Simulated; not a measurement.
# Which axis? Three views of PbI₂

PbI₂ in the trigonal space group P3̄m1; a = 4.552 Å and c = 6.951 Å. The picture shows the structure after relaxing cell and atoms with PBE with D4 dispersion.

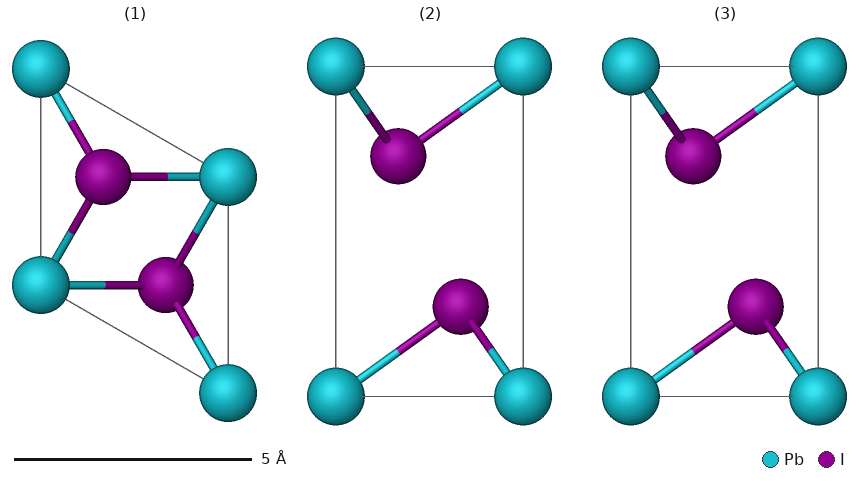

**Which panel looks down c?** Panel (1). Down c the outline of a hexagonal cell is a rhombus with angles of 60° and 120°, 4.55 Å on a side. The other two show rectangles of 3.94 by 6.95 Å, since a and b make an angle of 120° and so one of them is seen foreshortened.

Atoms that lie behind one another merge in such a view: the 10 balls drawn show at 6 places down a, 6 places down b and 6 places down c.

The run (cell relaxation, PBE+D4, PbI2, 3 atoms, k-mesh 6×6×4, cutoff 420 eV) took 13 s on 4 threads of Intel Xeon at 2.70GHz, shared host.
